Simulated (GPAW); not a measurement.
# Cu2Se (Fm-3m): the Cu K absorption edge, part 2 of 3

Aim: the near-edge shape at the Cu K edge of Cu2Se (Fm-3m), and what the core hole does to it.

GPAW 26.7.0; X-ray absorption from dipole matrix elements to empty bands, plane-wave PAW LDA.

So far. Step 2 (The field without a hole): The mesh shows no gap, so the system is treated as a metal and the core electron is put at the Fermi level (neutral cell). Step 3 (Spectrum without a core hole, Cu atom 2): Main maxima below 30 eV (height): 4.4 eV (0.99), 14.0 eV (1.70), 21.6 eV (0.97) and 26.2 eV (1.15). A K edge sees empty p states on the absorber.

### 5. Spectrum with XCH, Cu atom 2

The holes are 7.1 Å apart. In GPAW the data set carries the hole's charge, so charge=0 means a charged cell and charge=-1 a neutral one. The excited electron is kept in the cell, where it fills the lowest empty states and screens the hole. After the field has converged, empty bands are computed with the density fixed and the dipole matrix elements are summed.

The input, xas.py:

```python
import numpy as np
from ase import Atoms
from ase.parallel import parprint, paropen
from gpaw import GPAW, PW, FermiDirac, Mixer, MixerDif, setup_paths
from gpaw.test import gen
setup_paths.insert(0, '.')
gen('Cu', name='fch1s', xcname='LDA', corehole=(1, 0, 1), write_xml=True)
from gpaw.mpi import world
world.barrier()

atoms = Atoms('Se6Cu12',
    cell=[[2.901009, 5.802018, 2.901009],
     [5.802018, -2.901009, -2.901009],
     [-2.901009, 5.802018, -2.901009]],
    scaled_positions=[[0, 0, 0],
     [0.5, 0.33333333, 0.16666667],
     [0, 0.66666667, 0.33333333],
     [0, 0.33333333, 0.66666667],
     [0.5, 0.66666667, 0.83333333],
     [0.5, 0, 0.5],
     [0.375, 0, 0.875],
     [0.875, 0.33333333, 0.04166667],
     [0.375, 0.66666667, 0.20833333],
     [0.375, 0.33333333, 0.54166667],
     [0.875, 0.66666667, 0.70833333],
     [0.875, 0, 0.375],
     [0.125, 0, 0.625],
     [0.625, 0.33333333, 0.79166667],
     [0.125, 0.66666667, 0.95833333],
     [0.125, 0.33333333, 0.29166667],
     [0.625, 0.66666667, 0.45833333],
     [0.625, 0, 0.125]],
    pbc=True)
atoms.calc = calc = GPAW(legacy_gpaw=True, mode=PW(430), xc='LDA', setups={6: 'fch1s'},
    kpts={'size': (3, 3, 3), 'gamma': True}, occupations=FermiDirac(0.1),
    charge=-1, mixer=Mixer(0.1, 5, 50), maxiter=150,
    convergence={'density': 0.0001}, txt='scf.txt')
energy = atoms.get_potential_energy() + calc.get_reference_energy()
ef = calc.get_fermi_level()
out = dict(energy=energy, fermi=ef, forces=atoms.get_forces().tolist())
parprint(f'all-electron energy {energy:.4f} eV, Fermi level {ef:.4f} eV')
ev = np.array([[calc.get_eigenvalues(k, s) for k in range(len(calc.get_ibz_k_points()))] for s in range(calc.get_number_of_spins())])
out['homo'], out['lumo'], out['counts'] = ev[ev < ef].max(), ev[ev > ef].min(), sorted(set((ev < ef).sum((0, 2)).tolist()))
out['filled'] = (ev[:, 0] < ef).sum(1).tolist()

from ase.units import Ha
from gpaw.xas import dipole_matrix_elements
nb = int(calc.get_number_of_electrons() / 2) + 177
top, nb = nb, nb + 8 + nb // 12
nscf = calc.fixed_density(kpts={'size': (3, 3, 3), 'gamma': True}, nbands=nb,
    convergence={'bands': top, 'eigenstates': 1e-5}, maxiter=60, txt='nscf.txt')
cell = atoms.cell.array
ops = [cell.T @ U.T @ np.linalg.inv(cell.T) for U in nscf.wfs.kd.symmetry.op_scc]
E = np.arange(-6, 34, 0.1)
fwhm = np.interp(E, [4, 25], [1.55, 3.5])
Y, X, zero, highest = 0, 0, 1e9, 1e9
for spin in range(nscf.get_number_of_spins()):
    wfs = nscf.wfs
    A = dipole_matrix_elements(wfs.setups[6])
    eps = np.zeros((wfs.kd.nibzkpts, nb))
    d = np.zeros((3, A.shape[1], wfs.kd.nibzkpts, nb), complex)
    for kpt in wfs.kpt_u:
        if kpt.s == spin and 6 in kpt.P_ani:
            eps[kpt.k] = kpt.eps_n * Ha
            d[:, :, kpt.k] = (kpt.weight * wfs.nspins / 2) ** 0.5 * np.inner(A, kpt.P_ani[6])
    world.sum(eps)
    world.sum(d)
    T = np.einsum('amkn,bmkn->abkn', d, d.conj()).real
    T = sum(np.einsum('ai,ijkn,bj->abkn', R, T, R) for R in ops) / len(ops)
    empty = eps > ef
    zero, highest = min(zero, eps[empty].min()), min(highest, eps[:, top - 1].min())
    lines = [(eps, T, empty)] if spin == 0 else lines + [(eps, T, empty)]
for eps, T, empty in lines:
    f = np.einsum('aakn->akn', T).reshape(3, -1)
    x = eps.ravel() - zero
    w = np.interp(x, E, fwhm) / 2.35482
    g = np.exp(-0.5 * ((E[:, None] - x) / w) ** 2) / (w * (2 * np.pi) ** 0.5)
    Y = Y + (f * empty.ravel()) @ g.T
    X = X + (f * ~empty.ravel()) @ g.T
out.update(E=E.round(2).tolist(), xas=Y.tolist(), xes=X.tolist(), zero=zero, valid=highest - zero, nk=len(eps), nb=nb)
for i in range(0, len(E), 10):
    parprint(f'{E[i]:7.2f}', *(f'{v:10.3e}' for v in Y[:, i]))
import json
with paropen('out.json', 'w') as f:
    json.dump(out, f)
```

Run with:

```console
$ OMP_NUM_THREADS=1 mpirun -n 4 gpaw python xas.py
```

Numbers of over 12 decimals in the logs are rounded to 6 here.

The program printed:

```text
Input parameters:
  charge: -1
  convergence: {density: 0.0001}
  kpts: {gamma: True,
         size: (3, 3, 3)}
  maxiter: 150
  mixer: {backend: pulay,
          beta: 0.1,
          method: separate,
          nmaxold: 5,
          weight: 50}
  mode: {ecut: 430.0,
         name: pw}
  occupations: {fixmagmom: False,
                name: fermi-dirac,
                width: 0.1}
  setups: {6: fch1s}

Initialize ...

[... PAW data sets ...]

Reference energy: -926517.309667  # eV

Spin-paired calculation

[... convergence settings ...]
Symmetries present (total): 2
  [... symmetry matrices ...]

27 k-points: 3 x 3 x 3 Monkhorst-Pack grid
10 k-points in the irreducible part of the Brillouin zone
       k-points in crystal coordinates                weights
   0:     0.00000000    0.00000000    0.00000000          1/27
   1:     0.00000000    0.33333333   -0.33333333          4/27
   2:     0.00000000    0.33333333    0.00000000          2/27
   3:     0.00000000    0.33333333    0.33333333          2/27
   4:     0.33333333   -0.33333333   -0.33333333          2/27
   5:     0.33333333    0.00000000    0.00000000          2/27
   6:     0.33333333    0.00000000    0.33333333          4/27
   7:     0.33333333    0.33333333   -0.33333333          4/27
   8:     0.33333333    0.33333333    0.00000000          4/27
   9:     0.33333333    0.33333333    0.33333333          2/27

Wave functions: Plane wave expansion
  Cutoff energy: 430.000 eV
  Number of coefficients (min, max): 5881, 5941
  Pulay-stress correction: 0.000000 eV/Ang^3 (de/decut=0.000000)
  Using FFTW library
  Wavefunction extrapolation:
    Improved wavefunction reuse through dual PAW basis

Occupation numbers: Fermi-Dirac:
  width: 0.1000  # eV

Eigensolver
   Davidson(niter=2)

Densities:
  Coarse grid: 35*35*35 grid
  Fine grid: 70*70*70 grid
  Total Charge: 0.000000

Density mixing:
  Method: separate
  Backend: pulay
  Linear mixing parameter: 0.1
  old densities: 5
  Width of damping distribution: 1.1
  Damping of long wavelength oscillations: 50

[... Hamiltonian set-up ...]
Number of atoms: 18
Number of atomic orbitals: 132
Number of bands in calculation: 106
Number of valence electrons: 169
Bands to converge: occupied

... initialized

Initializing position-dependent things.

Density initialized from atomic densities
Creating initial wave functions:
  106 bands from LCAO basis set

                   Cu
                 Cu     Cu
              Se
            Cu     Cu     Cu
                    Se
          Cu     Cu     Cu
           Se        Se
               Cu     Cu
            Se
                 Cu
                  Se

Atomic positions and initial magnetic moments

Positions:
   0 Se     0.000000    0.000000    0.000000    ( 0.0000,  0.0000,  0.0000)
   1 Se     2.901009    2.901009    0.000000    ( 0.0000,  0.0000,  0.0000)
   2 Se     2.901009   -0.000000   -2.901009    ( 0.0000,  0.0000,  0.0000)
   3 Se    -0.000000    2.901009   -2.901009    ( 0.0000,  0.0000,  0.0000)
   4 Se     2.901009    5.802018   -2.901009    ( 0.0000,  0.0000,  0.0000)
   5 Se     0.000000    5.802018    0.000000    ( 0.0000,  0.0000,  0.0000)
   6 Cu    -1.450505    7.252523   -1.450505    ( 0.0000,  0.0000,  0.0000)
[...]
15 Cu     1.450504    1.450505   -1.450505    ( 0.0000,  0.0000,  0.0000)
  16 Cu     4.351514    4.351513   -1.450505    ( 0.0000,  0.0000,  0.0000)
  17 Cu     1.450505    4.351514    1.450505    ( 0.0000,  0.0000,  0.0000)

Unit cell:
           periodic     x           y           z      points  spacing
  1. axis:    yes    2.901009    5.802018    2.901009    35     0.1914
  2. axis:    yes    5.802018   -2.901009   -2.901009    35     0.1758
  3. axis:    yes   -2.901009    5.802018   -2.901009    35     0.1681

  Lengths:   7.105992   7.105992   7.105992
  Angles:  120.000000  70.528779  99.594068

Effective grid spacing dv^(1/3) = 0.1898

iter:   1   -97.615458
iter:   2   -88.746036   -0.93  -1.25
iter:   3   -86.540811   -1.04  -1.47
iter:   4   -86.412908   -2.28  -1.68
iter:   5   -86.298502   -2.23  -1.75
iter:   6   -86.196759   -2.21  -2.21
iter:   7   -86.173449   -2.85  -2.26
iter:   8   -86.157446c  -3.04  -2.78
iter:   9   -86.155401c  -4.10  -3.03
iter:  10   -86.154979c  -4.78  -3.42
iter:  11   -86.154847c  -5.26  -3.56
iter:  12   -86.154824c  -6.15  -3.66
iter:  13   -86.154814c  -6.43  -3.82
iter:  14   -86.154801c  -6.48  -4.07c
iter:  15   -86.154820c  -6.21  -4.18c
iter:  16   -86.154803c  -6.62  -4.36c
iter:  17   -86.154802c  -7.76c -4.74c

Converged after 17 iterations.

Dipole moment: (-0.205444, 0.384007, -0.205444) |e|*Ang

Energy contributions relative to reference atoms: (reference = -926517.309667)

Kinetic:        -10.859605
Potential:       -2.797674
External:        +0.000000
XC:             -73.235194
Entropy (-ST):   -0.049428
Local:           +0.762385
SIC:             +0.000000
--------------------------
Free energy:    -86.179516
Extrapolated:   -86.154802

Showing only first 2 kpts
 Kpt  Band  Eigenvalues  Occupancy
  0    82      7.05253    1.98448
  0    83      7.14457    1.96150
  0    84      7.14625    1.96086
  0    85      7.15235    1.95845

  1    82      6.35990    1.99998
  1    83      6.74894    1.99925
  1    84      7.74742    0.21861
[...]
Fermi level: 7.53764

No gap
No difference between direct/indirect transitions

Forces in eV/Ang:
  0 Se   -0.16523   -0.15075   -0.16523
  1 Se    0.16564    0.17095   -0.14692
  2 Se   -0.02309   -0.01730    0.00650
  3 Se    0.00650   -0.01730   -0.02309
  4 Se   -0.14692    0.17095    0.16564
  5 Se    0.17423   -0.15970    0.17423
  6 Cu   -0.02277   -0.01888   -0.02277
[...]
15 Cu   -0.02696   -0.02561   -0.16490
 16 Cu    0.05110    0.04963    0.12418
 17 Cu    0.01053    0.08342    0.01053
Scalar-relativistic atomic LDA calculation for Cu (Copper, Z=29)
Core hole in 1s state (1s occupation: 1.0)
600 radial gridpoints.
|------------------------------------------------|
|------------------------------------------------|
[... the atom generator's iteration count ...]

Energy contributions:
-------------------------
Kinetic:    +1336.692400
XC:           -57.131451
Potential:  -2600.779951
-------------------------
Total:      -1321.219003

state      eigenvalue         ekin         rmax
-----------------------------------------------
1s^1.0 :  -337.058981   426.036309        0.034
2s^2.0 :   -41.859242    83.018235        0.193
2p^6.0 :   -37.118937    82.366106        0.153
3s^2.0 :    -4.941495    18.413630        0.596
3p^6.0 :    -3.402187    16.582998        0.594
3d^10.0:    -0.747943    11.230631        0.562
4s^1.0 :    -0.517664     1.791433        2.006
4p^0.0 :    -0.294182     1.077284        2.520
-----------------------------------------------
(units: Bohr and Hartree)

Generating PAW setup
Kinetic energy of the core from tauc = 1233.538363
Cutoffs:
rc(s)=2.200
rc(p)=2.200
rc(d)=2.000
rc(vbar)=1.800
rc(comp)=2.000
rc(nct)=2.200

Kinetic energy of the core states: 1222.594660
Charge: 1.0
Core electrons: 17.0
Valence electrons: 11.0
Pseudo-core charge: 0.267927
Shape function alpha=2.500
Pseudo-electron charge 3.306954
state    eigenvalue         norm
--------------------------------
4s(1) :    -0.517664     1.110086
*s    :     0.482336
4p(0) :    -0.294182     1.012069
*p    :     0.705818
3d(10):    -0.747943     0.192894
*d    :     0.252057
--------------------------------

Diagonalizing with gridspacing h=0.050

state   all-electron     PAW
-------------------------------
4s:      -0.517664    -0.517809
4p:      -0.294182    -0.294289
3d:      -0.747943    -0.748405
*f:                   -0.018700
-------------------------------
all-electron energy -926603.4645 eV, Fermi level 7.5376 eV
[...]
31.00  1.786e-07  1.777e-07  1.786e-07
  32.00  1.535e-07  1.561e-07  1.535e-07
  33.00  1.312e-07  1.350e-07  1.312e-07
```

It took 4.5 min on 4 MPI ranks of Arm Neoverse V1, shared host; peak memory 0.43 GiB.

The Cu K spectrum, Cu atom 2, excited-electron core hole (neutral cell) (energy from the lowest empty level; intensity scaled to a mean of 1 over the first 20 eV):

```
E (eV)  intensity
  -2.0       0.00
  -0.5       0.06
   1.0       0.52
   2.5       0.90
   4.0       1.13
   5.5       0.88
   7.0       1.08
   8.5       1.25
  10.0       1.24
  11.5       1.54
  13.0       1.46
  14.5       0.99
  16.0       0.72
  17.5       0.67
  19.0       0.73
  20.5       0.81
  22.0       0.83
  23.5       0.96
  25.0       1.02
  26.5       0.94
  28.0       0.87
  29.5       0.97
  31.0       0.99
```

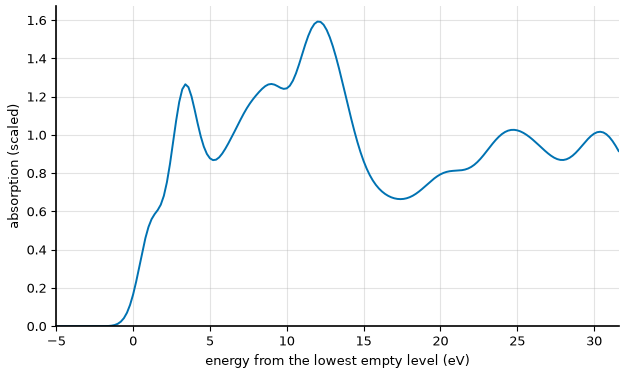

The Cu K edge, Cu atom 2, excited-electron core hole (neutral cell): main maxima at 3.4, 9.0 and 12.0 eV.

Main maxima below 30 eV (height): 3.4 eV (1.26), 9.0 eV (1.27), 12.0 eV (1.59) and 24.8 eV (1.03). 

The total-energy difference is 8991.66 eV. One term is added: -29.79 eV, since the hole is spin-paired here and a spin-polarised one costs that much less in the free atom (computed apart). The photon energy is then 8961.87 eV. The tabulated edge of the element is 8979 eV. The functional leaves an error in such absolute values: in the free atom LDA prices this hole 18.3 eV below PBE (computed apart), and PBE is itself good to a few eV.

### 6. Cell without a hole, the energy reference

The cell and mesh change for the next run, so it gets a reference energy of its own.

The input, scf.py:

```python
import numpy as np
from ase import Atoms
from ase.parallel import parprint, paropen
from gpaw import GPAW, PW, FermiDirac, Mixer, MixerDif, setup_paths
from gpaw.test import gen
setup_paths.insert(0, '.')
gen('Cu', name='nch1s', xcname='LDA', corehole=(1, 0, 0), write_xml=True)
from gpaw.mpi import world
world.barrier()

atoms = Atoms('SeCu2',
    cell=[[0, 2.901009, 2.901009],
     [2.901009, 0, 2.901009],
     [2.901009, 2.901009, 0]],
    scaled_positions=[[0, 0, 0],
     [0.25, 0.25, 0.25],
     [0.75, 0.75, 0.75]],
    pbc=True)
atoms.calc = calc = GPAW(legacy_gpaw=True, mode=PW(430), xc='LDA', setups={1: 'nch1s'},
    kpts={'size': (5, 5, 5), 'gamma': True}, occupations=FermiDirac(0.1),
    charge=0, mixer=Mixer(0.1, 5, 50), maxiter=150,
    convergence={'density': 0.0001}, txt='scf.txt')
energy = atoms.get_potential_energy() + calc.get_reference_energy()
ef = calc.get_fermi_level()
out = dict(energy=energy, fermi=ef, forces=atoms.get_forces().tolist())
parprint(f'all-electron energy {energy:.4f} eV, Fermi level {ef:.4f} eV')
ev = np.array([[calc.get_eigenvalues(k, s) for k in range(len(calc.get_ibz_k_points()))] for s in range(calc.get_number_of_spins())])
out['homo'], out['lumo'], out['counts'] = ev[ev < ef].max(), ev[ev > ef].min(), sorted(set((ev < ef).sum((0, 2)).tolist()))
out['filled'] = (ev[:, 0] < ef).sum(1).tolist()
import json
with paropen('out.json', 'w') as f:
    json.dump(out, f)
```

Run with:

```console
$ OMP_NUM_THREADS=1 mpirun -n 4 gpaw python scf.py
```

The program printed:

```text
Input parameters:
  convergence: {density: 0.0001}
  kpts: {gamma: True,
         size: (5, 5, 5)}
  maxiter: 150
  mixer: {backend: pulay,
          beta: 0.1,
          method: separate,
          nmaxold: 5,
          weight: 50}
  mode: {ecut: 430.0,
         name: pw}
  occupations: {fixmagmom: False,
                name: fermi-dirac,
                width: 0.1}
  setups: {1: nch1s}

Initialize ...

[...]
*s    :     0.821514
4p(0) :    -0.028757     1.001617
*p    :     0.971243
3d(10):    -0.195673     0.277238
*d    :     0.804327
--------------------------------

Diagonalizing with gridspacing h=0.050

state   all-electron     PAW
-------------------------------
4s:      -0.178486    -0.178572
4p:      -0.028757    -0.028678
3d:      -0.195673    -0.196155
*f:                    0.071609
-------------------------------
all-electron energy -155932.4707 eV, Fermi level 7.0412 eV
[key lines of the parts left out:]
Converged after 13 iterations.
Dipole moment: (0.000000, 0.000000, 0.000000) |e|*Ang
Free energy:    -13.115174
Fermi level: 7.04124
```

Run time: 7.4 s. Hardware: 4 MPI ranks; peak memory 0.16 GiB.

[end of part 2 of 3]

[Banner, clock and machine lines of the logs are left out without a mark of their own.]

[Logs are printed without paths, hosts, clocks, repeated set-up lines and the standing remarks that a program may print on its own settings, such as how far it seeks lower states.]

[Hosts, paths, dates, database ids (printed as entryN), source tags and the programs' standing remarks are cut or masked in the printed files.]

[Lists of maxima count a maximum above −3 eV only where it reaches 4 % of the highest in the window and stands out from its surroundings by 2 % of it (1.5 % where it reaches 55 %); shoulders and weaker maxima are passed over, and of the rest the first, up to two pre-edge ones and the few strongest are named.]
